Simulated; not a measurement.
## EuFe2As2: which magnetic order is lowest

Aim: find out whether EuFe2As2 carries moments, and which collinear order costs least.

Main program and level: unnamed code; LDA with U = 6 eV on Eu f; plane-wave spin-polarised DFT, collinear, default PAW files, self-consistent single point.

### Step 1. Set-up

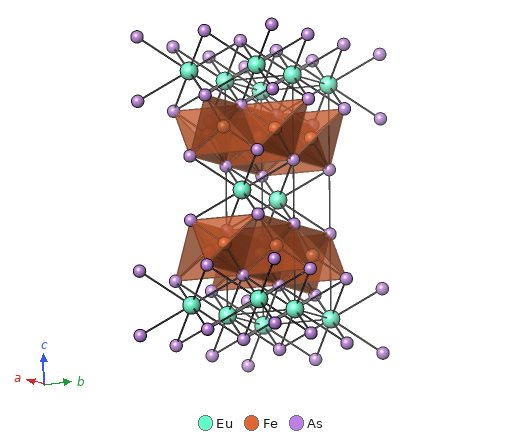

Start, viewed slightly off an axis; europium green, iron orange, arsenic purple. 2×1×1 cells are drawn. This picture shows the conventional cell, with its axes. Some periodic images of atoms are drawn too.

### Step 2. Start 1: ferro +++

The first start has every moment pointing the same way.

input.yaml

```yaml
crystal:
  lattice:
    - [-1.9531, 1.9531, 6.06235]
    - [1.9531, -1.9531, 6.06235]
    - [1.9531, 1.9531, -6.06235]
  atoms:
    - { symbol: Eu, position: [0.0, 0.0, 0.0], spin: 7.0 }
    - { symbol: Fe, position: [0.25, 0.75, 0.5], spin: 2.8 }
    - { symbol: Fe, position: [0.75, 0.25, 0.5], spin: 2.8 }
    - { symbol: As, position: [0.3625, 0.3625, 0.0] }
    - { symbol: As, position: [0.6375, 0.6375, 0.0] }
magnetization:
  spin_polarized: true
kpoints:
  mp_grid: { grid: [14, 14, 14] }
hamiltonian:
  xc: lda
  hubbard:
    sites: [{ species: Eu, l: f, u_eff: 6.0 }]
    projectors: ortho-atomic
scf:
  occupations: { method: fermi_dirac, width: 0.1 }
  lower_state_search: "off"
checkpoint:
  write: ground.run
  compress: false
  write_wavefunctions: false
  write_every: 100000
```

On the command line:

```console
$ dft run input.yaml --threads 4 --pin off --max-ram 8192MiB --backend cpu --events-out ev --progress --plain --runs-dir out
```

Numbers of over 12 decimals in the logs are rounded to 6 here.

Log:

```text
basis.fft_grid_basis auto: the FFT boxes are laid along the combinations [[1, 0, 1], [0, 1, 1], [0, 0, 1]] of the cell's own vectors, 3.906, 3.906 and 6.662 Å long. The dense box has 27×27×45 points. Along the cell's own vectors, as sized, it would have 45×45×45, 2.78 times as many. Of the 16 symmetry operations that the crystal satisfies within crystal.symmetry.tolerance (time reversal apart; of a slab, those that k [...]
Engine: dft, aarch64-unknown-linux-gnu
Pseudopotentials: kind: paw
Pseudopotential: Eu, paw, valence charge 17, recommended cutoff 420 eV (normal), Eu.paw
Pseudopotential: Fe, paw, valence charge 16, recommended cutoff 420 eV (normal), Fe.paw
Pseudopotential: As, paw, valence charge 15, recommended cutoff 420 eV (normal), As.paw
Functional definition: SPW92
  exchange = slater_x
  correlation = pw_c
Crystal: 5 atoms, lattice volume = 92.502 Å³
Basis set: ecut = 420 eV, 1849 PW (Γ), FFT grids on a1+a3, a2+a3, a3
Bands: 55, of which v1, the nominal top of the filled ones, is band 40 counted from 1 (39 counted from 0)
Symmetry: 16 space group operations
Space group: I4/mmm (ITA 139), of the structure as read, at distance tolerance 4.5e-5 Å
Magnetic group: BNS 139.531 (UNI 1191), of the structure as read, at distance tolerance 4.5e-5 Å
k-points: 244 of 2744
Non-local potential: Eu, projectors of the file, l = 0: 3, l = 1: 2, l = 2: 2, l = 3: 3
Non-local potential: Fe, projectors of the file, l = 0: 3, l = 1: 2, l = 2: 3, l = 3: 1
Non-local potential: As, projectors of the file, l = 0: 2, l = 1: 2, l = 2: 3, l = 3: 1
PAW form: soft (Blöchl's): semilocal exchange-correlation on the pseudo side does not see the compensation charge
PAW frozen core: Eu, regenerated for the run's functional, and the local potential with it (the file was generated under x = pbe(κ = 0.804, μ = 0.219515), c = pbe(β = 0.066725))
PAW frozen core: Fe, regenerated for the run's functional, and the local potential with it (the file was generated under x = pbe(κ = 0.804, μ = 0.219515), c = pbe(β = 0.066725))
PAW frozen core: As, regenerated for the run's functional, and the local potential with it (the file was generated under x = pbe(κ = 0.804, μ = 0.219515), c = pbe(β = 0.066725))
PAW one-centre angular grid: Eu, 590 points (default); XC on 64 Gauss nodes
PAW one-centre angular grid: Fe, 590 points (default); XC on 64 Gauss nodes
PAW one-centre angular grid: As, 590 points (default); XC on 64 Gauss nodes
Initial density: superposition of atomic densities (chi_scale 0.1, normalization cell)
Starting moments: Σ|m| = 12.6 μB on 3 of 5 sites
Initial wavefunctions: pseudopotential atomic-orbital guess
Functional: x = slater, c = lda
SCF iter   1: F=—  HF=-26954.225774 eV  |F-HF|=—  |Δ(HF+E_count)|=         —  Δρ=2.16e-1 (↑2.16e-1 ↓1.77e-1)  dr2=1.02e1  dr2_m=3.16e1  M=10.658 μB ∫|m|=10.956 μB  β_m=0.30  ethr=3.10e-3  ⟨swp⟩=5.9  Hψ=89874  notcnv=0  defer=70
preconditioner: auto → Kerker (q_TF=auto, 2.657 Å⁻¹)  [metal: Δε(μ)=0.001 eV  Ē_g=10.215 eV  σ=0.100 eV  W_gap=0.00  n_scr=32 (ndim 8)  ℏωp=24.7 eV  f_vac=0.000  D(μ)=6.31/eV (n_scr^D=62)]
spin=Collinear: Kerker preconditioning applied to the charge; magnetization (m = ρ↑ − ρ↓) channel mixes plain (no charge-response kernel on spin).
SCF iter   2: F=—  HF=-26954.625728 eV  |F-HF|=—  |Δ(HF+E_count)|=   4.00e-1  Δρ=1.52e-1 (↑1.52e-1 ↓1.15e-1)  dr2=2.10e0  dr2_m=1.47e1  M=11.100 μB ∫|m|=11.365 μB  β_m=0.30  ethr=3.10e-3  ⟨swp⟩=3.2  Hψ=51689  notcnv=0  defer=2348
SCF iter   3: F=—  HF=-26955.021168 eV  |F-HF|=—  |Δ(HF+E_count)|=   3.95e-1  Δρ=1.02e-1 (↑1.02e-1 ↓8.55e-2)  dr2=1.81e0  dr2_m=7.35e0  M=10.616 μB ∫|m|=10.951 μB  β_m=0.30  ethr=2.66e-3  ⟨swp⟩=3.0  Hψ=43492  notcnv=0  defer=2547
SCF iter   4: F=—  HF=-26955.053443 eV  |F-HF|=—  |Δ(HF+E_count)|=   3.23e-2  Δρ=6.39e-2 (↑5.67e-2 ↓6.39e-2)  dr2=3.02e-1  dr2_m=3.06e0  M=10.618 μB ∫|m|=10.953 μB  β_m=0.30  ethr=2.29e-3  ⟨swp⟩=3.0  Hψ=45476  notcnv=0  defer=2501
SCF iter   5: F=—  HF=-26955.308229 eV  |F-HF|=—  |Δ(HF+E_count)|=   2.55e-1  Δρ=5.97e-2 (↑5.97e-2 ↓4.43e-2)  dr2=2.47e-1  dr2_m=2.28e0  M=10.597 μB ∫|m|=10.943 μB  β_m=0.30  ethr=3.82e-4  ⟨swp⟩=3.4  Hψ=56307  notcnv=0  defer=2534
SCF iter   6: F=—  HF=-26955.227426 eV  |F-HF|=—  |Δ(HF+E_count)|=   8.08e-2  Δρ=3.42e-2 (↑3.19e-2 ↓3.42e-2)  dr2=1.19e-2  dr2_m=9.22e-1  M=10.459 μB ∫|m|=10.817 μB  β_m=0.30  ethr=3.13e-4  ⟨swp⟩=3.3  Hψ=51379  notcnv=0  defer=2515
SCF iter   7: F=—  HF=-26955.266731 eV  |F-HF|=—  |Δ(HF+E_count)|=   3.93e-2  Δρ=2.66e-2 (↑2.38e-2 ↓2.66e-2)  dr2=2.32e-2  dr2_m=5.39e-1  M=10.277 μB ∫|m|=10.654 μB  β_m=0.30  ethr=1.50e-5  ⟨swp⟩=2.5  Hψ=52279  notcnv=0  defer=2505
SCF iter   8: F=—  HF=-26955.292798 eV  |F-HF|=—  |Δ(HF+E_count)|=   2.61e-2  Δρ=2.09e-2 (↑2.00e-2 ↓2.09e-2)  dr2=8.51e-3  dr2_m=3.53e-1  M=10.150 μB ∫|m|=10.536 μB  β_m=0.30  ethr=1.50e-5  ⟨swp⟩=1.6  Hψ=33310  notcnv=0  defer=2499
SCF iter   9: F=—  HF=-26955.312300 eV  |F-HF|=—  |Δ(HF+E_count)|=   1.95e-2  Δρ=1.66e-2 (↑1.64e-2 ↓1.66e-2)  dr2=2.18e-3  dr2_m=2.30e-1  M=10.051 μB ∫|m|=10.438 μB  β_m=0.30  ethr=1.08e-5  ⟨swp⟩=2.0  Hψ=37342  notcnv=0  defer=2498
SCF iter  10: F=—  HF=-26955.327657 eV  |F-HF|=—  |Δ(HF+E_count)|=   1.54e-2  Δρ=1.54e-2 (↑1.54e-2 ↓1.52e-2)  dr2=2.02e-3  dr2_m=1.98e-1  M=9.905 μB ∫|m|=10.298 μB  β_m=0.30  ethr=2.76e-6  ⟨swp⟩=2.0  Hψ=40866  notcnv=0  defer=2497
[...]
spin-set hold released at iteration 15 (site moments' squared step at or under half its running peak, from the soft ceiling on): the magnetisation degrees of freedom join the quasi-Newton model from the next iteration; the mixer history was flushed
[...]
SCF iter  20: F=—  HF=-26955.487134 eV  |F-HF|=—  |Δ(HF+E_count)|=   6.90e-3  Δρ=4.22e-3 (↑4.22e-3 ↓1.43e-3)  dr2=3.67e-3  dr2_m=5.14e-3  M=7.925 μB ∫|m|=8.107 μB  β_m=0.74  ethr=1.19e-6  ⟨swp⟩=3.0  Hψ=57484  notcnv=0  defer=2444
SCF iter  21: F=—  HF=-26955.488963 eV  |F-HF|=—  |Δ(HF+E_count)|=   1.83e-3  Δρ=1.32e-3 (↑1.32e-3 ↓1.13e-3)  dr2=4.07e-3  dr2_m=5.96e-4  M=8.030 μB ∫|m|=8.227 μB  β_m=0.87  ethr=1.19e-6  ⟨swp⟩=2.1  Hψ=43324  notcnv=0  defer=2444
SCF iter  22: F=—  HF=-26955.489107 eV  |F-HF|=—  |Δ(HF+E_count)|=   1.43e-4  Δρ=9.00e-4 (↑6.33e-4 ↓9.00e-4)  dr2=1.82e-3  dr2_m=1.11e-4  M=8.048 μB ∫|m|=8.245 μB  β_m=0.73  ethr=1.19e-6  ⟨swp⟩=2.0  Hψ=32409  notcnv=0  defer=2444
SCF iter  23: F=—  HF=-26955.488932 eV  |F-HF|=—  |Δ(HF+E_count)|=   1.75e-4  Δρ=3.64e-4 (↑1.58e-4 ↓3.64e-4)  dr2=1.65e-4  dr2_m=3.47e-5  M=8.045 μB ∫|m|=8.239 μB  β_m=0.71  ethr=1.19e-6  ⟨swp⟩=2.0  Hψ=31361  notcnv=0  defer=2444
SCF iter  24: F=—  HF=-26955.488920 eV  |F-HF|=—  |Δ(HF+E_count)|=   1.26e-5  Δρ=4.08e-5 (↑4.08e-5 ↓3.98e-5)  dr2=4.15e-6  dr2_m=6.50e-7  M=8.030 μB ∫|m|=8.221 μB  β_m=0.85  ethr=2.09e-7  ⟨swp⟩=1.8  Hψ=30744  notcnv=0  defer=2444
SCF iter  25: F=—  HF=-26955.488920 eV  |F-HF|=—  |Δ(HF+E_count)|=   2.60e-8  Δρ=5.34e-5 (↑4.21e-5 ↓5.34e-5)  dr2=8.73e-6  dr2_m=1.15e-7  M=8.030 μB ∫|m|=8.222 μB  β_m=0.85  ethr=5.25e-9  ⟨swp⟩=2.3  Hψ=46187  notcnv=0  defer=2442
SCF iter  26: F=—  HF=-26955.488919 eV  |F-HF|=—  |Δ(HF+E_count)|=   8.38e-7  Δρ=1.15e-5 (↑1.15e-5 ↓6.17e-6)  dr2=1.99e-7  dr2_m=2.84e-8  M=8.030 μB ∫|m|=8.221 μB  β_m=0.93  ethr=5.25e-9  ⟨swp⟩=2.3  Hψ=33513  notcnv=0  defer=2442
iter 27 met the thresholds in force, and the SCF goes on: an eigenvalue changes by 1.14 meV, over its tolerance of 0.50 meV (output.eigenvalues, Limitations)
SCF iter  27: F=-26955.488919 eV  HF=-26955.488919 eV  |F-HF|=9.54e-8  |Δ(HF+E_count)|=   2.27e-8  Δρ=5.87e-6 (↑5.87e-6 ↓2.67e-6)  dr2=7.79e-8  dr2_m=5.25e-9  M=8.031 μB ∫|m|=8.222 μB  β_m=0.77  ethr=1.27e-10  ⟨swp⟩=11.1  Hψ=106675  notcnv=0
SCF iter  28: F=-26955.488919 eV  HF=-26955.488919 eV  |F-HF|=2.50e-9  |Δ(HF+E_count)|=   1.05e-8  Δρ=2.18e-6 (↑1.26e-6 ↓2.18e-6)  dr2=3.59e-9  dr2_m=2.00e-9  M=8.031 μB ∫|m|=8.222 μB  ethr=9.86e-11  ⟨swp⟩=1.6  Hψ=69163  notcnv=0
SCF 1 converged in 28 iterations: F = -26955.488919 eV  dr2 = 3.59e-9
  greatest PAW one-centre occupation: 1.002 electrons in one spin orbital (limit 2), on the Fe atom at site 2 (counted from 0), in its partial waves of l = 1
SCF converged after 28 iterations
an eigenvalue changed by more than its tolerance at an iteration that met the thresholds in force, so the SCF went on 1 time: the last check found none over its tolerance
Magnetization: 8.0311 μB (43.5156 up, 35.4844 down)
Absolute magnetization: 8.2193 μB (∫|ρ↑−ρ↓|, with the PAW one-centre terms)
Spin contamination: 0.0380 ħ² per cell (⟨S²⟩ above its minimum at these occupations)
Per-site moments (μB) at R_I (Å): [(6.926519, 1.330821), (0.485889, 0.982683), (0.485889, 0.982683), (-0.033209, 0.982683), (-0.033209, 0.982683)]
Free energy (F): -26955.488919 eV
Harris-Foulkes:  -26955.488919 eV  (|F-HF|=2.50e-9)
Internal energy: -26955.321363 eV  (E = F + TS)
E sigma→0 (E₀):  -26955.405141 eV
Entropy (-TS):   -0.167556 eV (-33.511 meV/atom)
Fermi energy:    13.412743 eV
--- Per-component energies (eV) ---
  E_band       = -922.490119
  E_kinetic    = 1265.398288
  E_local      = -10845.936905  (includes V_loc(G=0)·N_el)
  E_nonlocal   = -396.810693
  E_hartree    = 5059.959004
  E_xc         = -567.753987
  E_vxc        = -664.816266  (∫ρ·V_xc dr)
  E_hubbard    = 0.204422  (on-site DFT+U / exact-exchange correction)
  E_vhub       = -20.450777  (the Hubbard potential's part of the band-sum identity)
  E_paw        = -12313.499267  (= ΣΔE_a)
  E_vpaw       = -379.794312  (= ΣTr[D̂ρ^β])
  E_aug_tail   = 0.001574  (compensation charges beyond the density's cutoff)
  E_ewald      = -9162.972219
  E_core_change = 6.088420  (= ΣΔE_core)
  E_smearing   = -0.167556  (= −TS)
  E_closure    = 0.000000  (closes the sum)
  Σ components = -26955.488919   (vs F -26955.488919, Δ=0.00e0)
Occupation matrices written to <dir>
```

Elapsed: 89 s, on 4 threads of Arm Neoverse V2, shared host; peak memory 2 GiB.

Reading the cycles: dr2 is the Hartree energy of the density residual (eV), the measure of convergence; HF is the Harris–Foulkes estimate of the energy, which meets the free energy F at convergence.

Site moment by atom:

```tsv
atom	site moment (μB)
Eu1	6.93
Fe2	0.49
Fe3	0.49
As4	-0.03
As5	-0.03
```

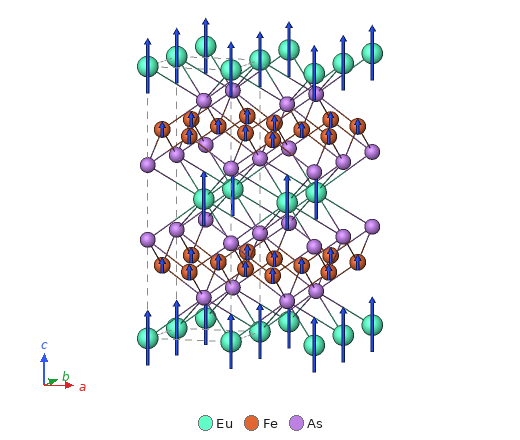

Site moment as arrows, the longest 6.93 μB. Up and down stand for the sign. Arrows give size and sign along the axis of quantisation, drawn up and down the page. Each arrow also spans its atom, so small moments look longer than they are. 2×2×1 conventional cells are drawn. Some periodic images of atoms are drawn too.

The run ends ferromagnetic, with moments up to 6.93 μB.

### Step 3. Run 2 (ferri ++−)

Now an order with opposed moments, at the same cutoff and smearing.

input.yaml, as its differences from that of step 2:

```diff
@@ -8,3 +8,3 @@
     - { symbol: Fe, position: [0.25, 0.75, 0.5], spin: 2.8 }
-    - { symbol: Fe, position: [0.75, 0.25, 0.5], spin: 2.8 }
+    - { symbol: Fe, position: [0.75, 0.25, 0.5], spin: -2.8 }
     - { symbol: As, position: [0.3625, 0.3625, 0.0] }
```

Log:

```text
[...]
Crystal: 5 atoms, lattice volume = 92.502 Å³
Basis set: ecut = 420 eV, 1849 PW (Γ), FFT grids on a1+a3, a2+a3, a3
Bands: 55, of which v1, the nominal top of the filled ones, is band 40 counted from 1 (39 counted from 0)
Symmetry: 8 space group operations
[...]
k-points: 244 of 2744 (time reversal used)
[...]
Starting moments: Σ|m| = 12.6 μB on 3 of 5 sites
[...]
SCF iter   1: F=—  HF=-26954.639026 eV  |F-HF|=—  |Δ(HF+E_count)|=         —  Δρ=2.23e-1 (↑2.23e-1 ↓1.71e-1)  dr2=1.11e1  dr2_m=3.19e1  M=7.167 μB ∫|m|=10.854 μB  β_m=0.30  ethr=3.10e-3  ⟨swp⟩=5.9  Hψ=90731  notcnv=0  defer=97
[...]
SCF iter  10: F=—  HF=-26955.478848 eV  |F-HF|=—  |Δ(HF+E_count)|=   7.61e-3  Δρ=1.08e-2 (↑1.08e-2 ↓9.64e-3)  dr2=3.30e-3  dr2_m=8.81e-2  M=7.149 μB ∫|m|=10.612 μB  β_m=0.30  ethr=8.03e-6  ⟨swp⟩=1.6  Hψ=33040  notcnv=0  defer=2675
[...]
spin-set hold released at iteration 10 (site moments contracting): the magnetisation degrees of freedom join the quasi-Newton model from the next iteration; the mixer history was flushed
SCF iter  11: F=—  HF=-26955.484491 eV  |F-HF|=—  |Δ(HF+E_count)|=   5.64e-3  Δρ=1.07e-2 (↑6.92e-3 ↓1.07e-2)  dr2=3.62e-2  dr2_m=6.14e-2  M=7.083 μB ∫|m|=10.555 μB  β_m=0.65  ethr=4.18e-6  ⟨swp⟩=2.0  Hψ=34065  notcnv=0  defer=2672
[...]
SCF iter  26: F=-26955.504881 eV  HF=-26955.504881 eV  |F-HF|=2.94e-8  |Δ(HF+E_count)|=   1.11e-8  Δρ=2.90e-6 (↑2.14e-6 ↓2.90e-6)  dr2=3.27e-8  dr2_m=2.12e-9  M=7.110 μB ∫|m|=9.747 μB  ethr=1.27e-10  ⟨swp⟩=10.0  Hψ=113992  notcnv=0
SCF 1 converged in 26 iterations: F = -26955.504881 eV  dr2 = 3.27e-8
[...]
SCF converged after 26 iterations
Magnetization: 7.1103 μB (43.0551 up, 35.9449 down)
Absolute magnetization: 9.7478 μB (∫|ρ↑−ρ↓|, with the PAW one-centre terms)
[...]
Per-site moments (μB) at R_I (Å): [(6.927993, 1.330821), (1.206557, 0.982683), (-1.178034, 0.982683), (-0.013593, 0.982683), (-0.013593, 0.982683)]
Free energy (F): -26955.504881 eV
[...]
Internal energy: -26955.332646 eV  (E = F + TS)
E sigma→0 (E₀):  -26955.418763 eV
Entropy (-TS):   -0.172236 eV (-34.447 meV/atom)
Fermi energy:    13.464560 eV
[...]
Occupation matrices written to <dir>
```

Elapsed: 2.2 min, on 4 threads; peak memory 2.1 GiB.

Site moment by atom:

```tsv
atom	site moment (μB)
Eu1	6.93
Fe2	1.21
Fe3	-1.18
As4	-0.01
As5	-0.01
```

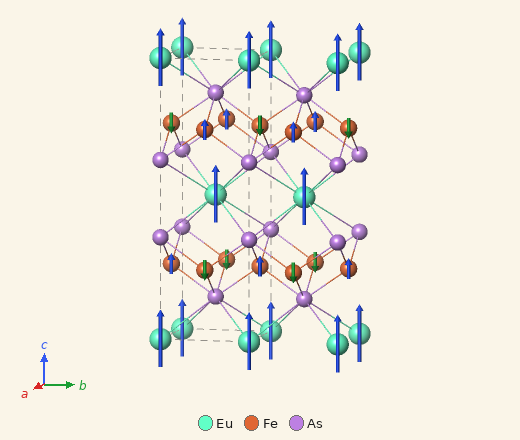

Site moment as arrows, the longest 6.93 μB. Up and down stand for the sign. Arrows give size and sign along the axis of quantisation, drawn up and down the page. Each arrow also spans its atom, so small moments look longer than they are. The two directions have two colours. 1×2×1 conventional cells are drawn. Some periodic images of atoms are drawn too.

The run ends ferrimagnetic, with moments up to 6.93 μB, 3.19 meV an atom below the first run in free energy.

### Step 4. Order 3, typed as antiferro q=(1/2,1/2,1/2) +−+−−+

Wavevectors q are in fractions of the reciprocal vectors of the first cell as typed.

This order needs a doubled cell of 10 atoms.

input.yaml, the sections that differ from step 3:

```yaml
crystal:
  lattice:
    - [-3.9062, 3.9062, 12.1247]
    - [0.0, 0.0, 12.1247]
    - [0.0, 3.9062, 0.0]
  atoms:
    - { symbol: Eu, position: [0.0, 0.0, 0.0], spin: 7.0 }
    - { symbol: Eu, position: [0.5, 0.0, 0.0], spin: -7.0 }
    - { symbol: Fe, position: [0.5, 0.75, 0.5], spin: 2.8 }
    - { symbol: Fe, position: [0.0, 0.75, 0.5], spin: -2.8 }
    - { symbol: Fe, position: [0.0, 0.25, 0.5], spin: -2.8 }
    - { symbol: Fe, position: [0.5, 0.25, 0.5], spin: 2.8 }
    - { symbol: As, position: [0.0, 0.3625, 0.0] }
    - { symbol: As, position: [0.5, 0.3625, 0.0] }
    - { symbol: As, position: [0.0, 0.6375, 0.0] }
    - { symbol: As, position: [0.5, 0.6375, 0.0] }
kpoints:
  mp_grid: { grid: [7, 14, 14] }
# magnetization, hamiltonian, scf, checkpoint: as in step 3
```

Log:

```text
[...]
Crystal: 10 atoms, lattice volume = 185.004 Å³
Basis set: ecut = 420 eV, 3665 PW (Γ)
Bands: 110, of which v1, the nominal top of the filled ones, is band 79 counted from 1 (78 counted from 0)
Symmetry: 8 space group operations
[...]
k-points: 256 of 1372
[...]
Starting moments: Σ|m| = 25.2 μB on 6 of 10 sites
[...]
Free energy (F): -53910.989431 eV
[...]
Internal energy: -53910.629337 eV  (E = F + TS)
E sigma→0 (E₀):  -53910.809384 eV
Entropy (-TS):   -0.360094 eV (-36.009 meV/atom)
Fermi energy:    13.445441 eV
[...]
Occupation matrices written to <dir>
[key lines of the parts left out:]
SCF converged after 20 iterations
Magnetization: 0.0000 μB (79.0000 up, 79.0000 down)
```

It took 3.2 min on 4 threads; peak memory 6.3 GiB; 12 min of CPU time.

(Part 1 of 2 ends here.)

[Logs and program files are shortened in this print: banners, set-up blocks, solver, clock and traceback lines can be left out without a mark of their own.]

[Logs are printed without paths, hosts, clocks, repeated set-up lines and the standing remarks that a program may print on its own settings, such as how far it seeks lower states.]

[Hosts, paths, dates, database ids (printed as entryN), source tags and the programs' standing remarks are cut or masked in the printed files.]

[Where a cell is said to come from a database of computed structures, the database is the Materials Project.]
